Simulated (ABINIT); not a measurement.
# PtSeS (P3m1): a self-consistent loop beyond G0W0, cycle by cycle, part 4 of 4

Aim: iterate the self-energy on PtSeS (P3m1) and follow the gap from cycle to cycle.

ABINIT 10.8.3; LDA and many-body steps on it, plane waves. Known limits of the many-body steps: not at the basis limit; no spin polarisation; d states lean on the start; no spin-orbit coupling; coarse k mesh.

So far. Step 20 (QSGW, cycle 6): Against the cycle before, the gap moves by +0.018 eV.

## 22. Screening, 3×3×2 mesh, 50 bands, screening to 87.1 eV

This step: RPA screening on LDA from quasiparticle energies and orbitals, plane waves, norm-conserving pseudopotentials.

File run.abi:

```
acell 3*1.0 Angstrom
rprim 
  3.682483399834 -0.000000000008 0.000000000000
  -1.841241699910 3.189124173275 0.000000000000
  0.000000000000 0.000000000000 5.426380000000
ntypat 3
znucl 78 34 16
natom 3
typat 1 2 3
xred 
  0.333333333333 0.666666666667 0.008069000000
  -0.000000000000 0.000000000000 0.761670000000
  0.666666666667 0.333333333333 0.230261000000
pp_dirpath "pseudos"
pseudos "Pt.upf, Se.upf, S.upf"
ecut 48
ngkpt 3 3 2
nshiftk 1
shiftk 0 0 0
kptopt 1
chksymbreak 0
istwfk *1
occopt 1
irdwfk 1
optdriver 3
nband 50
ecuteps 3.2
inclvkb 2
awtr 1
symchi 1
irdqps 1
gwcalctyp 28
nqptdm 5
qptdm 
  0.3333333333 0.0000000000 0.0000000000
  0.3333333333 0.3333333333 0.0000000000
  0.0000000000 0.0000000000 0.5000000000
  0.3333333333 0.0000000000 0.5000000000
  0.3333333333 0.3333333333 0.5000000000
indata_prefix "in"
outdata_prefix "out"
tmpdata_prefix "tmp"
```

File mrgscr.stdin:

```
2
merged
q0_SCR
out_SCR
1
```

Started as:

```sh
OMP_NUM_THREADS=1 mpirun -n 4 abinit run.abi > log; mrgscr < mrgscr.stdin
```

Numbers of over 12 decimals in the logs are rounded to 6 here.

Output:

```text
.Version 10.8.3 of ABINIT. v10.8.2 released Aug 2026.

 Symmetries : space group P3 m 1 (#156); Bravais hP (primitive hexag.)
[... echo of the input left out ...]
== DATASET  1 ==================================================================
-   mpi_nproc: 4, omp_nthreads: 1 (-1 if OMP is not activated)

--- !DatasetInfo
iteration_state: {dtset: 1, }
dimensions: {natom: 3, nkpt: 6, mband: 50, nsppol: 1, nspinor: 1, nspden: 1, mpw: 6848, }
cutoff_energies: {ecut:  48.0, pawecutdg:  -1.0, }
[...]
q-point number  1        q = ( 0.333333, 0.000000, 0.000000) [r.l.u.]
--------------------------------------------------------------------------------
[... chi0 elements left out ...]
  Average fulfillment of the sum rule on Im[epsilon] for q-point    2 :     35.05  [%]

--------------------------------------------------------------------------------
  q-point number  2        q = ( 0.333333, 0.333333, 0.000000) [r.l.u.]
--------------------------------------------------------------------------------
[... chi0 elements left out ...]
  Average fulfillment of the sum rule on Im[epsilon] for q-point    3 :     30.87  [%]

 [... 3 further q-points ...]
```

It took 7.5 s on 4 MPI ranks of Arm Neoverse V1, shared host; peak memory 0.66 GiB; 30 s of CPU time.

This step gave:

- plasma frequency: 32.23 eV
- plane waves in the screening matrix: 111

This screening reads the quasiparticle levels of the cycle before.

## 23. QSGW, cycle 7

This step: QSGW on LDA, plane waves, norm-conserving pseudopotentials.

Changes to run.abi since step 22:

```diff
@@ -24,12 +24,10 @@
 irdwfk 1
-optdriver 3
+optdriver 4
 nband 50
-ecuteps 3.2
-inclvkb 2
-awtr 1
-symchi 1
-irdqps 1
 gwcalctyp 28
-nqptdm 5
-qptdm 
+ecutsigx 48
+symsigma 0
+nkptgw 6
+kptgw 
+  0.0000000000 0.0000000000 0.0000000000
   0.3333333333 0.0000000000 0.0000000000
@@ -39,2 +37,14 @@
   0.3333333333 0.3333333333 0.5000000000
+bdgw 
+  16 30
+  16 30
+  16 30
+  16 30
+  16 30
+  16 30
+ecuteps 3.2
+irdscr 1
+ppmodel 1
+irdqps 1
+rhoqpmix 0.3
 indata_prefix "in"
```

Started as:

```sh
OMP_NUM_THREADS=1 mpirun -n 4 abinit run.abi > log
```

Output:

```text
.Version 10.8.3 of ABINIT. v10.8.2 released Aug 2026.

 Symmetries : space group P3 m 1 (#156); Bravais hP (primitive hexag.)
[... echo of the input left out ...]
== DATASET  1 ==================================================================
-   mpi_nproc: 4, omp_nthreads: 1 (-1 if OMP is not activated)

--- !DatasetInfo
iteration_state: {dtset: 1, }
dimensions: {natom: 3, nkpt: 6, mband: 50, nsppol: 1, nspinor: 1, nspden: 1, mpw: 6848, }
cutoff_energies: {ecut:  48.0, pawecutdg:  -1.0, }
[...]
.  kptgw no:  4; Maximum DeltaE = (  -0.008   0.000) for band index:  5
.  kptgw no:  5; Maximum DeltaE = (  -0.013  -0.002) for band index:  5
.  kptgw no:  6; Maximum DeltaE = (  -0.003   0.004) for band index:  1

== END DATASET(S) ==============================================================
================================================================================

 -outvars: echo values of variables after computation  --------
           etotal      0.0000000000E+00
            nband          50
             nkpt           6
          spgroup         156
 [... the other variables as echoed above ...]

 Calculation completed.
```

It took 28 s on 4 MPI ranks; peak memory 1.3 GiB.

This step gave:

- quasiparticle gap on the mesh: 1.003 eV
- gap of the density functional on the mesh: 0.3883 eV
- k of the valence top: 0, 0, 0
- k of the conduction bottom: 0.3333, 0.3333, 0
- least direct quasiparticle gap on the computed points: 2.656 eV

Against the cycle before, the gap moves by −0.004 eV.

## 24. Side by side

Times are wall times on 4 MPI ranks of Arm Neoverse V1, shared host, good to a factor of about two. A run's time includes the screening step that it read.

```csv
run,mesh,bands,screening cutoff (eV),DFT gap (eV),gap on the mesh (eV),direct (eV),ε∞ used,time
G0W0,3×3×2,50,87.1,0.388,1.104,2.419,12.90,17 s
"QSGW, cycle 1",3×3×2,50,87.1,0.388,1.286,2.566,12.90,40 s
"QSGW, cycle 2",3×3×2,50,87.1,0.388,1.139,2.729,10.24,44 s
"QSGW, cycle 3",3×3×2,50,87.1,0.388,0.970,2.684,10.16,45 s
"QSGW, cycle 4",3×3×2,50,87.1,0.388,0.949,2.634,10.26,45 s
"QSGW, cycle 5",3×3×2,50,87.1,0.388,0.989,2.638,10.31,44 s
"QSGW, cycle 6",3×3×2,50,87.1,0.388,1.007,2.652,10.29,44 s
"QSGW, cycle 7",3×3×2,50,87.1,0.388,1.003,2.656,10.27,44 s
```

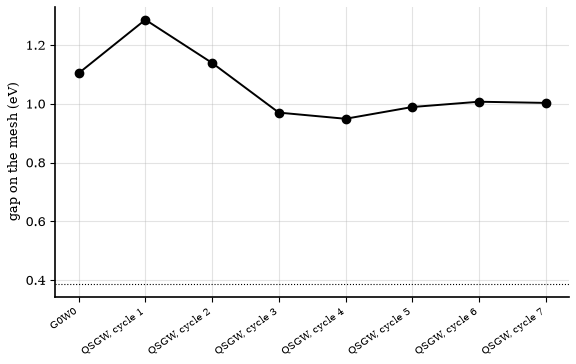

The gap through the cycles; the dotted line is the starting gap.

## 25. Results

* G0W0: 1.104 eV
* QSGW, cycle 1: 1.286 eV
* QSGW, cycle 2: 1.139 eV
* QSGW, cycle 3: 0.970 eV
* QSGW, cycle 4: 0.949 eV
* QSGW, cycle 5: 0.989 eV
* QSGW, cycle 6: 1.007 eV
* QSGW, cycle 7: 1.003 eV
* known limits: not at the basis limit; no spin polarisation; d states lean on the start; no spin-orbit coupling; coarse k mesh

In words: Only the bands that the input lists are updated; the others, empty or deep, keep the functional's energies or take a rigid shift. QSGW ends at 1.00 eV, −0.10 eV from G0W0, after 7 cycles that took 4.9 min beside the first screening; the last moved the gap by 0.004 eV. The first cycle of QSGW takes the full correction, without the factor Z, so it overshoots the one-shot value. Bands and cutoff are finite, so the gap is not at the basis limit. The miss can reach some tenths of an eV and take either sign; the mesh is an error of its own. The 3×3×2 mesh is coarse for this cell, which bears on the long-range parts of exchange and screening. In the updated screening the q = 0 part is built from Kohn-Sham bands under a rigid shift, the other q from the quasiparticle levels. The runs have no spin polarisation. For a closed low-spin shell that is the natural state; where a d or f shell is open it is a constraint, and the gap is then not the crystal's own. With d states at the gap, one-shot GW leans hard on its start. The many-body steps are scalar-relativistic: spin-orbit coupling is not in them.

[Paths, hosts, dates, memory and timing lines, banners, echoed tables and standing remarks are left out of the program output.]

[Logs are printed without paths, hosts, clocks, repeated set-up lines and the standing remarks that a program may print on its own settings, such as how far it seeks lower states.]

[Runs of the session that timed out or met a known fault of the program may be left out.]

[Hosts, paths, dates, database ids (printed as entryN), source tags and the programs' standing remarks are cut or masked in the printed files.]

[G0W0 gaps are taken among the corrected bands and points alone; a level outside them can change the order at an edge.]

[Where the unnamed code stands beside ABINIT at settings called matched, ABINIT's density can come from a denser mesh and the files from another edition; pairs whose starting gaps differed by over 0.03 eV were left out, so agreement reads better than it is.]
